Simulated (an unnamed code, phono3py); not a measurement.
# GaN (P6_3mc): solver, mesh and scattering choices in phono3py, part 4 of 5

Aim: with force constants in hand, see how mesh, solver, isotopes and boundaries change the conductivity of GaN.

Experimental results on record:
- thermal conductivity 210 W/m/K near room temperature (given in “Combining the AFLOW GIBBS and Elastic Libraries to efficiently and robustly screen thermo-mechanical properties of solids”, 2017, arXiv:1611.05714)

The unnamed code and phono3py 4.10.0; DFT LDA, scalar-relativistic, plane waves, PAW; PAW set soft_1 (the session's first sound run).

So far, κ at 300 K (W/m/K): step 3 (relaxation-time solution) 258; step 11 (q-mesh of the transport sums 27×27×15) 262; step 13 (boundary mean free path 0.01 micrometre) 13.0; step 14 (boundary mean free path 0.03 micrometre) 30.7; step 16 (solver RTA with coherences (SMM19)) 258.

The database entry behind the starting cell differs from later determinations by our own check (about 0.3 % short, ideal inner coordinate), so it need not match the best structure at ambient conditions.

## Step 17: Gaussian smearing, third order supercell 3×3×2, supercell 3×3×2

Level of this step: DFT LDA, scalar-relativistic, plane waves, PAW; PAW set soft_1; phono3py on the unnamed code's force constants (phono3py).

A Gaussian replaces the tetrahedron method for energy conservation; its width must match the mesh.

The input, phono3py.yaml:

```yaml
phono3py:
  version: "4.10.0"
  frequency_unit_conversion_factor: 15.633302
  symmetry_tolerance: 1.00000e-05

physical_unit:
  atomic_mass: "AMU"
  length: "angstrom"

space_group:
  type: "P6_3mc"
  number: 186
  Hall_symbol: "P 6c -2c"

primitive_matrix:
- [  1.000000000000000,  0.000000000000000,  0.000000000000000 ]
- [  0.000000000000000,  1.000000000000000,  0.000000000000000 ]
- [  0.000000000000000,  0.000000000000000,  1.000000000000000 ]

supercell_matrix:
- [   3,   0,   0 ]
- [   0,   3,   0 ]
- [   0,   0,   2 ]

# [primitive_cell block left out]
unit_cell:
  lattice:
  - [     3.151649749982174,     0.000000000000000,     0.000000000000000 ] # a
  - [    -1.575824874991087,     2.729408747315437,     0.000000000000000 ] # b
  - [     0.000000000000000,     0.000000000000000,     5.138302933400000 ] # c
  points:
  - symbol: Ga # 1
    coordinates: [  0.333333333333333,  0.666666666666667, -0.000699069200000 ]
    mass: 69.723000
    reduced_to: 1
  - symbol: Ga # 2
    coordinates: [  0.666666666666667,  0.333333333333333,  0.499300930800000 ]
    mass: 69.723000
    reduced_to: 2
  - symbol: N # 3
    coordinates: [  0.333333333333333,  0.666666666666667,  0.375699069200000 ]
    mass: 14.007000
    reduced_to: 3
  - symbol: N # 4
    coordinates: [  0.666666666666667,  0.333333333333333,  0.875699069200000 ]
    mass: 14.007000
    reduced_to: 4

# [supercell block left out]
phonon_supercell_matrix:
- [   3,   0,   0 ]
- [   0,   3,   0 ]
- [   0,   0,   2 ]

# [phonon_primitive_cell block left out]
# [phonon_supercell block left out]
nac:
  born_effective_charge:
  - # 1 (Ga)
    - [  2.585481926279398,  0.000000000000000,  0.000000000000000 ]
    - [  0.000000000000000,  2.585481926279397,  0.000000000000000 ]
    - [  0.000000000000000,  0.000000000000000,  2.721583291749863 ]
  - # 2 (Ga)
    - [  2.585481926279398,  0.000000000000000,  0.000000000000000 ]
    - [  0.000000000000000,  2.585481926279397,  0.000000000000000 ]
    - [  0.000000000000000,  0.000000000000000,  2.721583291749863 ]
  - # 3 (N)
    - [ -2.585481926279397,  0.000000000000000,  0.000000000000000 ]
    - [  0.000000000000000, -2.585481926279398,  0.000000000000000 ]
    - [  0.000000000000000,  0.000000000000000, -2.721583291749863 ]
  - # 4 (N)
    - [ -2.585481926279398,  0.000000000000000,  0.000000000000000 ]
    - [  0.000000000000000, -2.585481926279397,  0.000000000000000 ]
    - [  0.000000000000000,  0.000000000000000, -2.721583291749863 ]
  dielectric_constant:
    - [  5.618895422893223,  0.000000000000000,  0.000000000000000 ]
    - [  0.000000000000000,  5.618895422893223,  0.000000000000000 ]
    - [  0.000000000000000,  0.000000000000000,  5.791620692379660 ]
  unit_conversion_factor: 14.399645
```

Run with:

```sh
$ phono3py phono3py.yaml --mesh 19 19 9 --br --isotope --sigma 0.05 --ts 100 300 600
```

Log:

```text
[banner, memory and clock lines left out]
Rust backend (phonors) using rayon (8 threads).
Running in phono3py.load mode.
Spglib version 2.8.0
----------------------------- General settings -----------------------------
Run mode: conductivity-RTA
HDF5 data compression filter: gzip
Crystal structure was read from "phono3py.yaml".
Supercell (dim): [3 3 2]
Phonon supercell (dim-fc2): [3 3 2]
Primitive matrix:
  [1. 0. 0.]
  [0. 1. 0.]
  [0. 0. 1.]
Spacegroup: P6_3mc (186)
Use -v option to watch primitive cell, unit cell, and supercell structures.
NAC parameters were read from "phono3py.yaml".
fc3 was read from "fc3.hdf5".
fc2 was read from "fc2.hdf5".
----------------------------- Force constants ------------------------------
Max drift of fc3: -0.00000400 (xzx) -0.00000400 (xzx) -0.00000400 (xxz)
Max drift of fc2: 0.00000800 (zz) 0.00000800 (zz)
--------------------------- Calculation settings ---------------------------
Non-analytical term correction (NAC): True
NAC unit conversion factor:  14.39964
BZ integration: Smearing=0.05
Temperature:  100.0  300.0  600.0
Cutoff frequency: 0.01
Mesh sampling: [ 19 19 9 ]
Generating grid system ... [ 19 19 9 ]
fc3-r2q-transformation over three atoms: True
--------------------------- Phonon calculations ----------------------------
  PRB 50, 13035(R) (1994), PRB 55, 10355 (1997)
  G-cutoff distance: 1.17, Number of G-points: 313, Lambda: 0.29
Running harmonic phonon calculations...
-------------------- Lattice thermal conductivity (RTA) --------------------
Running heat capacity calculations...
Running velocity calculations...
Running isotope scattering calculations sigma=0.05...
======================= Grid point 0 (1/200) =======================
q-point: ( 0.00  0.00  0.00)
Boundary mean free path (millimeter): 1000.000
Mass variance parameters: 1.97e-04 1.97e-04 1.84e-05 1.84e-05
Number of triplets: 200
Frequency     group velocity (x, y, z)     |gv|
  -0.003   (   0.000    0.000    0.000)    0.000
   0.003   (  -0.000    0.000    0.000)    0.000
   0.005   (   0.000    0.000   -0.000)    0.000
   4.193   (   0.000   -0.000    0.000)    0.000
   4.193   (  -0.000    0.000    0.000)    0.000
  10.071   (   0.000    0.000    0.000)    0.000
  16.140   (   0.000    0.000    0.000)    0.000
  16.799   (   0.000   -0.000   -0.000)    0.000
  16.799   (  -0.000    0.000    0.000)    0.000
  17.072   (   0.000    0.000    0.000)    0.000
  17.072   (   0.000   -0.000    0.000)    0.000
  20.927   (   0.000   -0.000   -0.000)    0.000
======================= Grid point 1 (2/200) =======================
q-point: ( 0.05  0.00  0.00)
Boundary mean free path (millimeter): 1000.000
Mass variance parameters: 1.97e-04 1.97e-04 1.84e-05 1.84e-05
Number of triplets: 500
Frequency     group velocity (x, y, z)     |gv|
   0.664   (  38.702   22.345    0.000)   44.690
   0.722   (  32.131   18.551    0.000)   37.101
   1.455   (  60.990   35.212    0.000)   70.425
   4.228   (   3.210    1.853    0.000)    3.706
[...]
[197 grid points left out]
======================= Grid point 1639 (200/200) =======================
q-point: ( 0.32  0.32  0.44)
Boundary mean free path (millimeter): 1000.000
Mass variance parameters: 1.97e-04 1.97e-04 1.84e-05 1.84e-05
Number of triplets: 860
Frequency     group velocity (x, y, z)     |gv|
[...]
9.612   (  -0.092   -0.160    5.564)    5.567
   9.638   (  -1.304   -2.259    3.189)    4.120
  17.546   (   0.057    0.099   -2.351)    2.354
  17.585   (  -1.669   -2.891   -5.877)    6.759
  19.788   (   7.918   13.714    3.775)   16.280
  19.829   (   6.364   11.023   -0.128)   12.729
  20.170   (  -6.720  -11.640    6.666)   15.003
  20.326   (  -4.538   -7.859   -7.456)   11.745
=================== End of collection of collisions ===================
----------- Thermal conductivity (W/m-k) for sigma=0.05 -----------
#  T(K)        xx         yy         zz         yz         xz         xy
  100.0     875.662    875.662    903.400     -0.000      0.000     -0.000
  300.0     256.189    256.189    251.364     -0.000      0.000     -0.000
  600.0     136.307    136.307    132.622     -0.000      0.000     -0.000

Thermal conductivity related properties and sigma 0.05
were written into "kappa-m19199-s0.05.hdf5".
Summary of calculation was written in "phono3py.yaml".
```

Elapsed: 58 s, on 8 threads of Intel Xeon at 2.70GHz, shared host; peak memory 0.1 GiB; 7.2 min of CPU time.

This step gave:

| Item | Value |
| --- | --- |
| κ at 300 K | 254.6 W/m/K |
| κ xx, yy, zz at 300 K | 256.2, 256.2, 251.4 W/m/K |

W/m/K. Kappa, by row:

| T (K) | xx | yy | zz | yz | xz | xy |
| --- | --- | --- | --- | --- | --- | --- |
| 100 | 875.7 | 875.7 | 903.4 | 0 | 0 | 0 |
| 300 | 256.2 | 256.2 | 251.4 | 0 | 0 | 0 |
| 600 | 136.3 | 136.3 | 132.6 | 0 | 0 | 0 |

With a width of 0.05 THz κ at 300 K is 255 W/(m K), -1.1 % from the tetrahedron value.

## Step 18: Gaussian smearing, third order supercell 3×3×2, supercell 3×3×2 (run 2)

A Gaussian replaces the tetrahedron method for energy conservation; its width must match the mesh.

phono3py.yaml is that of step 17.

Run with:

```sh
$ phono3py phono3py.yaml --mesh 19 19 9 --br --isotope --sigma 0.2 --ts 100 300 600
```

Log:

```text
[banner, memory and clock lines left out]
Rust backend (phonors) using rayon (8 threads).
Running in phono3py.load mode.
Spglib version 2.8.0
----------------------------- General settings -----------------------------
Run mode: conductivity-RTA
HDF5 data compression filter: gzip
Crystal structure was read from "phono3py.yaml".
Supercell (dim): [3 3 2]
Phonon supercell (dim-fc2): [3 3 2]
Primitive matrix:
  [1. 0. 0.]
  [0. 1. 0.]
  [0. 0. 1.]
Spacegroup: P6_3mc (186)
Use -v option to watch primitive cell, unit cell, and supercell structures.
[...]
20.170   (  -6.720  -11.640    6.666)   15.003
  20.326   (  -4.538   -7.859   -7.456)   11.745
=================== End of collection of collisions ===================
----------- Thermal conductivity (W/m-k) for sigma=0.2 -----------
#  T(K)        xx         yy         zz         yz         xz         xy
  100.0     851.386    851.386    904.554     -0.000      0.000     -0.000
  300.0     250.590    250.590    247.488     -0.000      0.000     -0.000
  600.0     132.265    132.265    128.788     -0.000      0.000     -0.000

Thermal conductivity related properties and sigma 0.2
were written into "kappa-m19199-s0.2.hdf5".
Summary of calculation was written in "phono3py.yaml".
```

Run time: 55 s. Hardware: 8 threads; peak memory 0.1 GiB; 6.7 min of CPU time.

This step gave:

- κ at 300 K: 249.6 W/m/K
- κ xx, yy, zz at 300 K: 250.6, 250.6, 247.5 W/m/K

With a width of 0.2 THz κ at 300 K is 250 W/(m K), -3.1 % from the tetrahedron value.

## Step 19: Two-phonon phase space, third order supercell 3×3×2, supercell 3×3×2

The two-phonon density of states counts the channels open to a mode, without matrix elements.

phono3py.yaml is that of step 18.

Run with:

```sh
$ phono3py phono3py.yaml --mesh 27 27 15 --jdos --gp 0 --num-freq-points 80
```

Log:

```text
[banner, memory and clock lines left out]
Rust backend (phonors) using rayon (8 threads).
Running in phono3py.load mode.
Spglib version 2.8.0
----------------------------- General settings -----------------------------
Run mode: jdos
HDF5 data compression filter: gzip
Crystal structure was read from "phono3py.yaml".
Supercell (dim): [3 3 2]
Phonon supercell (dim-fc2): [3 3 2]
Primitive matrix:
  [1. 0. 0.]
  [0. 1. 0.]
  [0. 0. 1.]
Spacegroup: P6_3mc (186)
Use -v option to watch primitive cell, unit cell, and supercell structures.
NAC parameters were read from "phono3py.yaml".
fc3 was read from "fc3.hdf5".
fc2 was read from "fc2.hdf5".
----------------------------- Force constants ------------------------------
Max drift of fc3: -0.00000400 (xzx) -0.00000400 (xzx) -0.00000400 (xxz)
Max drift of fc2: 0.00000800 (zz) 0.00000800 (zz)
--------------------------- Calculation settings ---------------------------
Non-analytical term correction (NAC): True
NAC unit conversion factor:  14.39964
BZ integration: Tetrahedron-method
Cutoff frequency: 0.01
Number of frequency sampling points: 80
Mesh sampling: [ 27 27 15 ]
Generating grid system ... [ 27 27 15 ]
  PRB 50, 13035(R) (1994), PRB 55, 10355 (1997)
  G-cutoff distance: 1.17, Number of G-points: 313, Lambda: 0.29
--------------------------------- Joint DOS ---------------------------------
Running harmonic phonon calculations...
======================= Grid point 0 (1/1) =======================
q-point: ( 0.00  0.00  0.00)
Number of triplets: 600
Frequency
  -0.003
   0.003
   0.005
   4.193
   4.193
  10.071
  16.140
  16.799
  16.799
  17.072
  17.072
  20.927
Tetrahedron method is used.
Calculations at 80 frequency points are divided into 8 batches.
1/8: [ 1  2  3  4  5  6  7  8  9 10]
2/8: [11 12 13 14 15 16 17 18 19 20]
3/8: [21 22 23 24 25 26 27 28 29 30]
4/8: [31 32 33 34 35 36 37 38 39 40]
5/8: [41 42 43 44 45 46 47 48 49 50]
6/8: [51 52 53 54 55 56 57 58 59 60]
7/8: [61 62 63 64 65 66 67 68 69 70]
8/8: [71 72 73 74 75 76 77 78 79 80]
JDOS is written into "jdos-m272715-g0.dat".
```

Run time: 1.8 s. Hardware: 8 threads; peak memory 0.16 GiB; 4.8 s of CPU time.

The joint density of states at Gamma has structure finer than the step of the table below, so its rows give means over 2.5 THz, whole bins alone (the curve runs from 0 to 44.3 THz). Peaks (THz: height): absorption class 0.56: 21.1, 2.80: 12.4, 12.34: 13.9; decay class 14.58: 5.51, 23.55: 10.9, 30.28: 4.60, 36.45: 4.93, 38.69: 10.8, 41.49: 2.41.

Joint density of states at Gamma against frequency; means over each step:

| frequency (THz) | absorption class (1/THz) | decay class (1/THz) |
| --- | --- | --- |
| 2.5 | 11.5 | 0.0433 |
| 5.0 | 3.83 | 0.254 |
| 7.5 | 2.33 | 1.12 |
| 10.0 | 5.57 | 3.49 |
| 12.5 | 11.9 | 3.79 |
| 15.0 | 7.05 | 4.33 |
| 17.5 | 1.83 | 1.32 |
| 20.0 | 0.193 | 1.95 |
| 22.5 | 0.00267 | 7.01 |
| 25.0 | 0 | 9.71 |
| 27.5 | 0 | 7.91 |
| 30.0 | 0 | 2.96 |
| 32.5 | 0 | 0.262 |
| 35.0 | 0 | 3.36 |
| 37.5 | 0 | 5.44 |
| 40.0 | 0 | 4.07 |
| 42.5 | 0 | 1.06 |

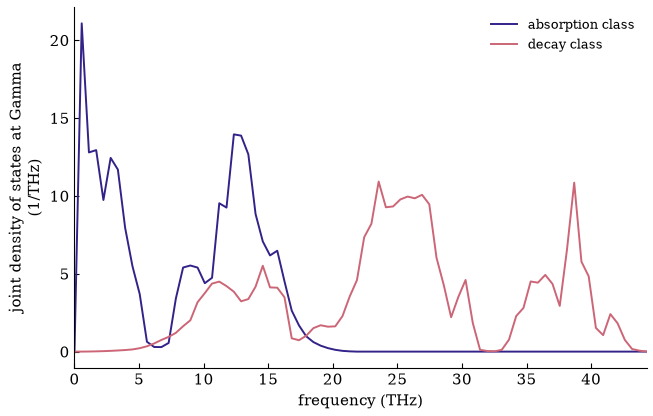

Joint density of states at Gamma against frequency.

## Step 20: Without the dipole term, third order supercell 3×3×2, supercell 3×3×2

Dropping the dipole term tests how much its part of the interpolation matters for κ.

phono3py.yaml is that of step 19.

Run with:

```sh
$ phono3py phono3py.yaml --mesh 19 19 9 --br --isotope --nonac --ts 100 300 600
```

Log:

```text
Rust backend (phonors) using rayon (8 threads).
Running in phono3py.load mode.
Spglib version 2.8.0
----------------------------- General settings -----------------------------
Run mode: conductivity-RTA
HDF5 data compression filter: gzip
Crystal structure was read from "phono3py.yaml".
Supercell (dim): [3 3 2]
Phonon supercell (dim-fc2): [3 3 2]
Primitive matrix:
  [1. 0. 0.]
  [0. 1. 0.]
  [0. 0. 1.]
Spacegroup: P6_3mc (186)
Use -v option to watch primitive cell, unit cell, and supercell structures.
fc3 was read from "fc3.hdf5".
fc2 was read from "fc2.hdf5".
----------------------------- Force constants ------------------------------
Max drift of fc3: -0.00000400 (xzx) -0.00000400 (xzx) -0.00000400 (xxz)
Max drift of fc2: 0.00000800 (zz) 0.00000800 (zz)
--------------------------- Calculation settings ---------------------------
BZ integration: Tetrahedron-method
Temperature:  100.0  300.0  600.0
Cutoff frequency: 0.01
Mesh sampling: [ 19 19 9 ]
Generating grid system ... [ 19 19 9 ]
fc3-r2q-transformation over three atoms: True
--------------------------- Phonon calculations ----------------------------
Running harmonic phonon calculations...
-------------------- Lattice thermal conductivity (RTA) --------------------
Running heat capacity calculations...
Running velocity calculations...
Running isotope scattering calculations with tetrahedron method...
======================= Grid point 0 (1/200) =======================
q-point: ( 0.00  0.00  0.00)
Boundary mean free path (millimeter): 1000.000
Mass variance parameters: 1.97e-04 1.97e-04 1.84e-05 1.84e-05
Number of triplets: 200
Frequency     group velocity (x, y, z)     |gv|
  -0.003   (   0.000    0.000    0.000)    0.000
   0.003   (   0.000    0.000    0.000)    0.000
   0.005   (   0.000    0.000    0.000)    0.000
   4.193   (   0.000    0.000    0.000)    0.000
   4.193   (  -0.000    0.000   -0.000)    0.000
  10.071   (   0.000    0.000    0.000)    0.000
  16.140   (   0.000    0.000    0.000)    0.000
  16.799   (   0.000    0.000   -0.000)    0.000
  16.799   (   0.000    0.000    0.000)    0.000
  17.072   (   0.000    0.000    0.000)    0.000
  17.072   (   0.000    0.000    0.000)    0.000
  20.927   (   0.000    0.000    0.000)    0.000
======================= Grid point 1 (2/200) =======================
q-point: ( 0.05  0.00  0.00)
Boundary mean free path (millimeter): 1000.000
Mass variance parameters: 1.97e-04 1.97e-04 1.84e-05 1.84e-05
Number of triplets: 500
Frequency     group velocity (x, y, z)     |gv|
   0.595   (  36.868   21.286    0.000)   42.572
   0.725   (  32.263   18.627    0.000)   37.254
   1.438   (  60.218   34.767    0.000)   69.534
   4.248   (   4.879    2.817    0.000)    5.634
[...]
[197 grid points left out]
======================= Grid point 1639 (200/200) =======================
q-point: ( 0.32  0.32  0.44)
Boundary mean free path (millimeter): 1000.000
Mass variance parameters: 1.97e-04 1.97e-04 1.84e-05 1.84e-05
Number of triplets: 860
Frequency     group velocity (x, y, z)     |gv|
[...]
9.616   (  -0.461   -0.798    5.545)    5.621
   9.642   (  -1.643   -2.846    3.161)    4.560
  17.545   (   0.236    0.408   -2.579)    2.621
  17.580   (  -1.324   -2.293   -5.830)    6.403
  19.754   (   9.460   16.385    3.720)   19.282
  19.795   (   8.319   14.408   -0.171)   16.638
  20.207   (  -8.449  -14.634    6.691)   18.175
  20.361   (  -6.657  -11.531   -7.332)   15.200
=================== End of collection of collisions ===================
----------- Thermal conductivity (W/m-k) with tetrahedron method -----------
#  T(K)        xx         yy         zz         yz         xz         xy
  100.0     887.024    887.024    987.967      0.000      0.000      0.000
  300.0     259.655    259.655    265.010      0.000      0.000      0.000
  600.0     142.004    142.004    143.007     -0.000      0.000      0.000

Thermal conductivity related properties were written into
"kappa-m19199.hdf5".
Summary of calculation was written in "phono3py.yaml".
```

Wall time 63 s (8 threads); peak memory 0.1 GiB.

Numbers from this step:

* κ at 300 K: 261.4 W/m/K
* κ xx, yy, zz at 300 K: 259.7, 259.7, 265 W/m/K

W/m/K. Kappa, by row:

| T (K) | xx | yy | zz | yz | xz | xy |
| --- | --- | --- | --- | --- | --- | --- |
| 100 | 887 | 887 | 988 | 0 | 0 | 0 |
| 300 | 259.7 | 259.7 | 265 | 0 | 0 | 0 |
| 600 | 142 | 142 | 143 | 0 | 0 | 0 |

κ at 300 K goes from 258 to 261 W/(m K). Only the interpolation between the solved wavevectors changes, and the fewer these are, the more it matters.

(Continued in part 5 of 5.)

[Logs are printed without paths, hosts, clocks, repeated set-up lines and the standing remarks that a program may print on its own settings, such as how far it seeks lower states.]

[Hosts, paths, dates, database ids (printed as entryN), source tags and the programs' standing remarks are cut or masked in the printed files.]

[A step with changed settings may run another functional than the one named; its input shows which.]
